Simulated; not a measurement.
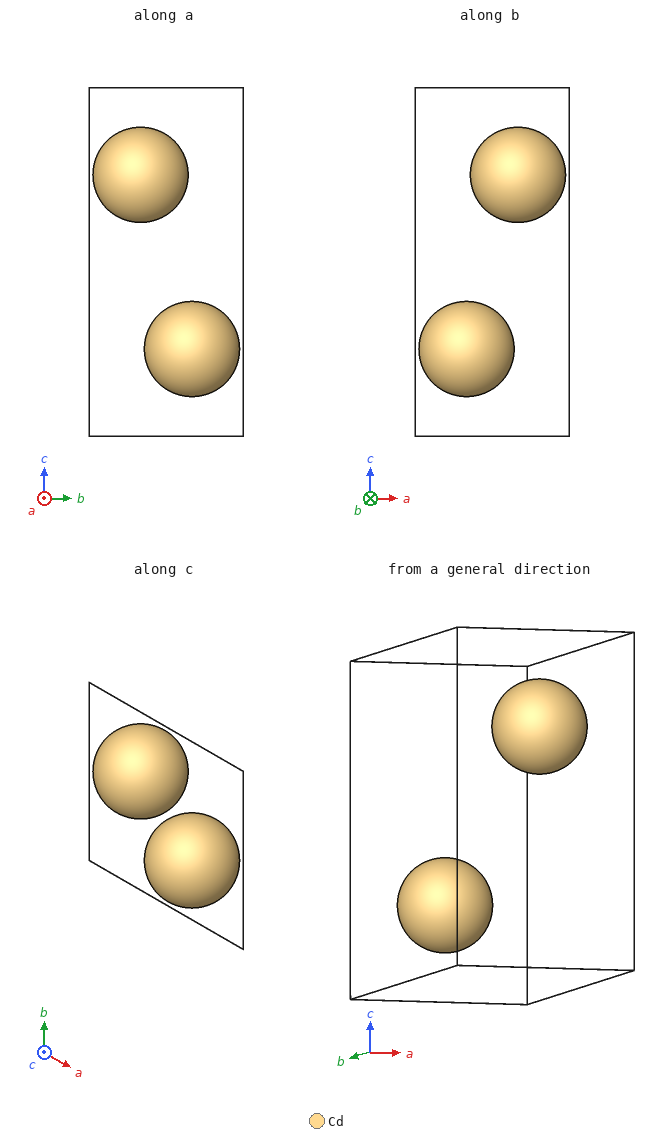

The crystal in a spheres-only representation, seen along the a axis, along the b axis, along the c axis and from a general direction. The lines enclose the conventional unit cell; boundary atoms appear with their images.

How many atoms does the cell contain?

Answer. 2 (cadmium), counting shared atoms by their share.

What kind of lattice is this?

Answer. Primitive hexagonal.

State the space group and its number.

Answer. P6_3/mmc (No. 194), with Cd on 2c.

Starting structure: a structure as deposited in the Crystallography Open Database. Earlier steps of the study may have refined or changed the cell and positions. It went into a calculation with the program.
